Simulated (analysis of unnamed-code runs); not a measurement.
# Cd_Al in AlP: formation energy and charge states

Cd on an Al site (Cd_Al) in AlP (F4̄3m), in a supercell of 54 atoms. The total energies were computed with PBEsol in Quantum ESPRESSO. Formation energies are given with chemical potentials of the pure elements. For Al that is the Al-rich limit. Other conditions shift all charge states alike, by an amount that depends on the compounds of Cd too. The solid line is the lowest formation energy, dotted lines continue each charge state, and the slope is the charge.

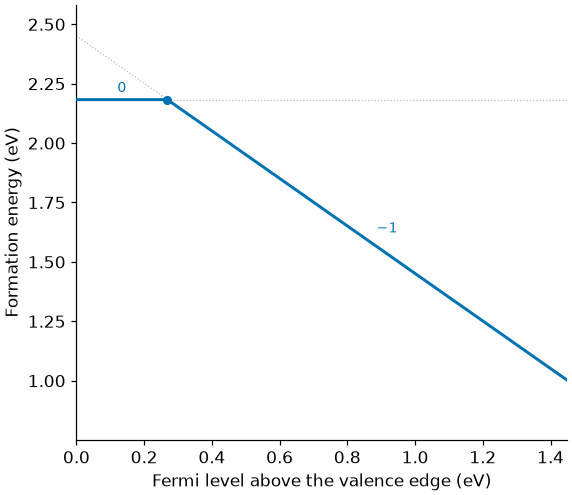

As the Fermi level rises through the gap, the lowest state goes 0 → −1. The transition level is ε(0/−1) = 0.27 eV above the valence edge.

```
charge state  formation energy at the valence edge (eV)  at the conduction edge (eV)
           0                                       2.18                         2.18
          −1                                       2.45                         1.00
```

Charge states from 0 to −1 were run. Charged states carry corrections for the periodic images and the potential's zero, of up to 0.06 eV. PBEsol gives a gap of 1.45 eV, probably less than the measured one, and it can misplace deep levels by several tenths of an eV. Cd is taken from the pure element. If one of its compounds is more stable under these conditions, the defect costs more, by the same amount in every charge state.

Measured cost of this study's runs, whether or not they are used above (Quantum ESPRESSO's pw.x and pp.x, Al26CdP27, 54 atoms), all on 4 MPI ranks of Arm Neoverse V1, shared host:

| run | level | charge | k-mesh | cutoff | wall time |
| --- | --- | --- | --- | --- | --- |
| relaxation of atoms and post-processing | PBEsol | -1 | – | 367.4 eV | 6.9 min |
| relaxation of atoms and post-processing | PBEsol | -1 | – | 544.2 eV | 13 min |
| SCF and post-processing | PBEsol | -1 | 2×2×2 | 544.2 eV | 5.8 min |
| relaxation of atoms and post-processing | PBEsol, spin-polarised | 0 | – | 544.2 eV | 6.3 min |
| SCF and post-processing | PBEsol, spin-polarised | 0 | 2×2×2 | 544.2 eV | 14 min |
